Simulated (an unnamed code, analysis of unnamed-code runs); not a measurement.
# V_Cl in SrClF (P4/nmm), charge +1, part 2 of 2

Wanted: the geometry of V_Cl at charge +1 in SrClF (P4/nmm), and the states that it brings. We take a cell of 24 host atoms with 1 Cl taken out.

unnamed code; plane-wave PAW DFT, LDA; relaxation and single points of a defect supercell at fixed charge in a uniform background.

So far: The starting structure; Relaxing the atoms, LDA.

### Step 3. Single point

Level of this step: plane-wave PAW DFT, LDA; single point of a charged defect supercell on the structure relaxed with LDA (unnamed code).

Defect states can disperse in a cell of this size, so the energy is taken again at a 2×2×2 shifted mesh, on the relaxed structure. This run also reports how far each state near the gap is spread.

The sampling is now a 2×2×2 shifted mesh.

qp1.point/input.yaml

```yaml
crystal:
  checkpoint: "../qp1.relax_smeared.run"
  host: checkpoint
total_charge: 1
basis:
  ecutwfc: 420
  xc_grid: 2
hamiltonian:
  xc: lda
kpoints:
  mp_grid: { grid: [2, 2, 2], shift: [0.5, 0.5, 0.5] }
scf:
  occupations: { method: fermi_dirac, width: 0.01 }
  max_iter: 100
output:
  forces: true
  eigenvalues: true
  charged_corrections:
    epsilon: [3.08, 3.08, 3.02]
    static_epsilon: [7.75, 7.75, 7.61]
    defect_position: [0.321948, 0.571948, 0.25]
  eigenstates: { localisation: true }
  populations: true
  band_densities: [{ bands: [v1, v1] }, { bands: [c1, c1] }]
  write_density: true
  write_potential: true
  volumetric_format: npy
checkpoint:
  write: "../qp1.point.run"
  compress: false
  write_wavefunctions: false
  write_every: 100000
```

Launch:

```bash
$ dft run input.yaml --threads 4 --pin off --max-ram 7536MiB --backend cpu --events-out ev --progress --plain --runs-dir out
```

Numbers of over 12 decimals in the logs are rounded to 6 here.

The program printed:

```text
[...]
crystal.checkpoint: the structure is that of <dir>, a `relax` run, at its step 5: its result, under lda at a charge of 1 e; 23 atoms read, 0 with a starting moment; no density is read with it (checkpoint.read); crystal.structure_sha256 for this input is
[...]
Crystal: 23 atoms, lattice volume = 439.038 Å³
Basis set: ecut = 420 eV, 8603 PW (Γ), exchange–correlation on 120×120×120 points (8 copies of the dense FFT grid, shifted against one another)
Bands: 115, of which v1, the nominal top of the filled ones, is band 92 counted from 1 (91 counted from 0)
Symmetry: 1 space group operations
[...]
k-points: 4 of 8 (time reversal used)
[...]
SCF iter   1: F=—  HF=-41276.130545 eV  |F-HF|=—  |Δ(HF+E_count)|=         —  Δρ=7.48e-3  dr2=5.84e-1  ethr=1.77e-3  ⟨swp⟩=10.2  Hψ=2689  notcnv=0  defer=23
[...]
SCF iter  10: F=-41275.936843 eV  HF=-41275.936843 eV  |F-HF|=7.28e-11  |Δ(HF+E_count)|=   1.22e-8  Δρ=1.39e-6  dr2=7.29e-9  ethr=5.43e-11  ⟨swp⟩=20.2  Hψ=4153  notcnv=0
SCF 1 converged in 10 iterations: F = -41275.936843 eV  dr2 = 7.29e-9
[...]
SCF converged after 10 iterations
Free energy (F): -41275.936843 eV
[...]
Internal energy: -41275.936843 eV  (E = F + TS)
E sigma→0 (E₀):  -41275.936843 eV
Fermi energy:    7.173198 eV
[...]
--- Forces (eV/Å), atoms counted from 1 ---
  atom   1  Sr     0.02664419     0.02781390     0.02156406
  atom   2  Sr    -0.02731057     0.02574550     0.02322896
  atom   3  Sr     0.02664003    -0.02822555     0.02300187
  atom   4  Sr    -0.02755148    -0.02678681     0.02428081
  atom   5  Sr    -0.00077001     0.00016951    -0.02779826
  [... 6 atoms left out ...]
  atom  12  Cl    -0.01551981     0.01591236    -0.00091651
  [... 4 atoms left out ...]
  atom  17  F     -0.00112150    -0.01931255    -0.00798031
  [... 1 atom left out ...]
  atom  19  F     -0.00148965     0.02096246    -0.00519523
  [... 2 atoms left out ...]
  atom  22  F      0.02178276    -0.00003216    -0.00475752
  atom  23  F     -0.01995232    -0.00100621    -0.00447957
  max |Σ_I F_I| component: 7.80e-6 eV/Å
[...]
F Makov-Payne    = n/a  (the rows are of the electrons' constant alone; dft place-levels tells what screens the charge)
[...]
--- Band table (eV) ---
[...]
[... further k-points left out ...]
--- Löwdin populations: 23 sites ---
  site symbol       q [e]
     0     Sr      8.3071
     1     Sr      8.3071
     2     Sr      8.3071
     3     Sr      8.3071
     4     Sr      8.3128
  [... 6 atoms left out ...]
    11     Cl      7.6729
  [... 4 atoms left out ...]
    16      F      7.7611
  [... 1 atom left out ...]
    18      F      7.7611
  [... 2 atoms left out ...]
    21      F      7.7611
    22      F      7.7611
  spilling = 0.009224 (of n_electrons = 184.000000)
--- Band densities, each state counted as filled ---
  window                                       electrons  max residual (eV)  cut levels
  bands: [v1, v1]                               2.000000             2.5e-9           1
  bands: [c1, c1]                               2.000000             1.7e-4           0
```

It took 6.6 s on 4 threads of AMD EPYC 9R14 (Zen 4), shared host; peak memory 1.2 GiB; 24 s of CPU time.

Under LDA at a 2×2×2 shifted mesh the largest force component on this structure is 0.04 eV/Å.

From eigenstates.tsv, first k-point; energies on the run's zero. The participation number counts the atoms that a state is spread over, of 23; bands count from 0.

```tsv
spin	band	energy (eV)	occupation	participation	largest share on	share
both	86	4.445	2.00	7.6	Cl9	0.20
both	87	4.507	2.00	8.9	Cl10	0.15
both	88	4.621	2.00	5.8	Cl11	0.26
both	89	4.629	2.00	6.7	Cl9	0.29
both	90	4.630	2.00	6.7	Cl11	0.29
both	91	4.663	2.00	6.4	Cl9	0.23
both	92	9.919	0.00	13.8	Sr5	0.12
both	93	11.634	0.00	11.6	Cl11	0.13
both	94	11.636	0.00	11.7	Cl9	0.13
both	95	12.089	0.00	11.0	Sr5	0.24
both	96	12.429	0.00	18.2	Sr7	0.10
```

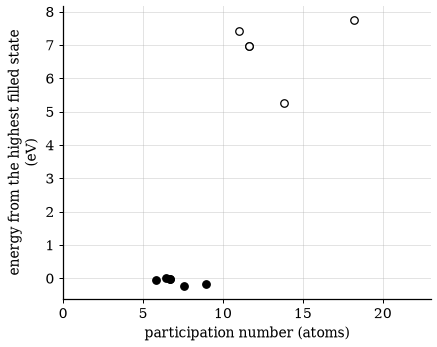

States next to the filling edge at the first k-point: energy against spread. Filled marks are occupied, open marks empty.

Under LDA at the first k-point of a 2×2×2 shifted mesh, the highest filled state is spread over 6 of 23 atoms, and the lowest empty one, 5.26 eV above it, is spread over 14 of 23 atoms.

Valence electrons by atom (Löwdin), nearest atoms first, with the excess over far atoms of the same element, which can also hold differences between inequivalent host sites (the log counts sites from 0):

```tsv
atom	distance from the centre (Å)	electrons	excess
F19	3.04	7.761	0.001
F23	3.05	7.761	0.001
F22	3.05	7.761	0.001
F17	3.06	7.761	0.001
Sr5	3.07	8.313	-0.009
Sr3	3.09	8.307	-0.015
Sr4	3.09	8.307	-0.015
Sr1	3.10	8.307	-0.015
```

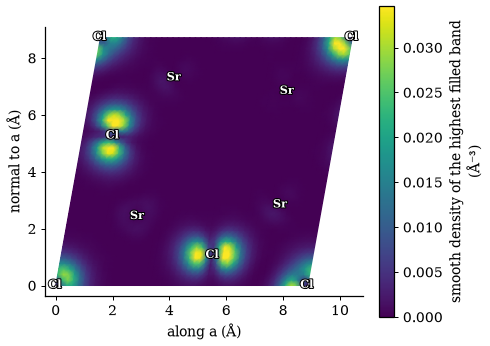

Smooth density of the highest filled band in the ab plane at fractional z = 0.250, through the centre, with atoms of Sr and Cl within 0.45 Å of it.

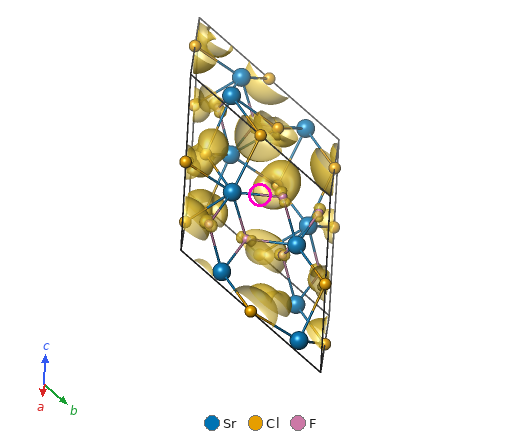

Surface of smooth density of the highest filled band = 0.013 Å⁻³, which holds about 70 % of the integral of its size. A ring marks the centre wherever it is empty.

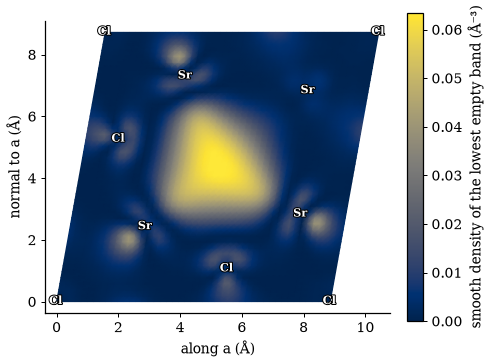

Smooth density of the lowest empty band in the ab plane at fractional z = 0.250, through the centre, with atoms of Sr and Cl within 0.45 Å of it.

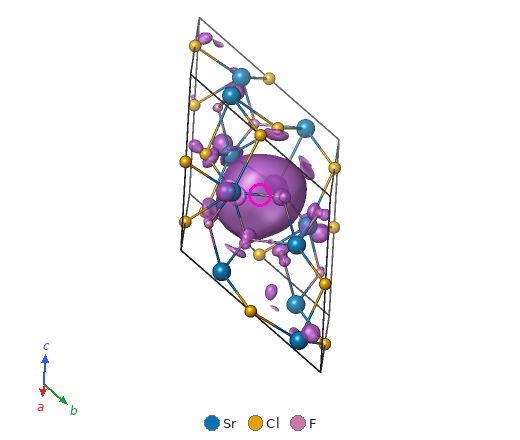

Surface of smooth density of the lowest empty band = 0.012 Å⁻³, which holds about 70 % of the integral of its size. A ring marks the centre wherever it is empty.

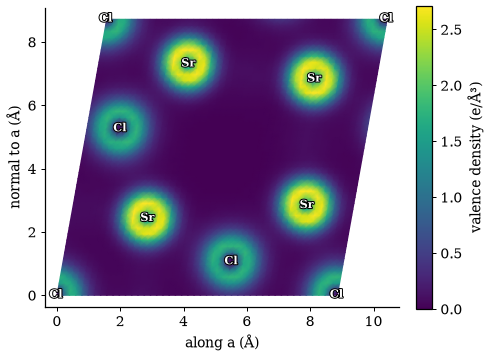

Valence density in the ab plane at fractional z = 0.250, through the centre, with atoms of Sr and Cl within 0.45 Å of it. It is the smooth field of the valence electrons, not physical close to the nuclei.

From the caveats of place-levels on the LDA run of this state at a 2×2×2 shifted mesh, each cut to its opening words:

- charge +1: its alignment with the host at atomic sites is doubtful: the cell is too small to show whether the defect's potential has decayed: take a larger one

### Step 4. What came out

```yaml
charge: +1
total_moment: none, the run has no spin polarisation
energy_gained_in_the_first_finished_relaxation_of_this_state_as_set_up: 0.73 eV, from the randomly displaced start
largest_displacement_from_the_ideal_sites: 0.12 Å
atoms_nearest_to_the_centre: F 3.04, F 3.05, F 3.05, F 3.06, Sr 3.07, Sr 3.09, Sr 3.09, Sr 3.10, Sr 3.11 Å
correction_by_place_levels_image_charge_and_alignment_lda: -0.17 eV
highest_filled_state_at_the_first_k_point: spread over 6 of 23 atoms
lowest_empty_state_at_the_first_k_point: 5.26 eV above it, spread over 14 of 23 atoms
```

At charge +1 the cell relaxes by 0.73 eV from its start (a figure that depends in part on that start) in its first finished relaxation; after the last one (LDA) atoms stand up to 0.12 Å from the ideal sites; at the first k-point the highest filled state is spread over 6 of 23 atoms and the lowest empty one lies 5.26 eV above it. place-levels (LDA) holds charge +1 at 0 μB, and puts (+1/0) at 4.45 eV above the valence top, with a gap of 5.52 eV. The energy fell by 0.729 eV from the randomly displaced start; against the sites as typed, Cl13 ends farthest off, by 0.12 Å, once the mean shift is taken out. Against a neutral run at the same places, place-levels reads the difference in charge as narrow (0.73 Å where it is widest against the cell, wide from 1.20 Å); the carrier so read can be that of either run. Limits: the images are only 8.0 Å apart; LDA makes the gap too small and tends to spread out bound carriers.

[Logs are printed without paths, hosts, clocks, repeated set-up lines and the standing remarks that a program may print on its own settings, such as how far it seeks lower states.]

[Hosts, paths, dates, database ids (printed as entryN), source tags and the programs' standing remarks are cut or masked in the printed files.]

[A defect's name tells the site on which it was built; relaxed atoms can leave that site.]

[For some hosts the program warned that the k-mesh of the response run may be too coarse for force constants and the static dielectric constant; such warnings are not shown here.]
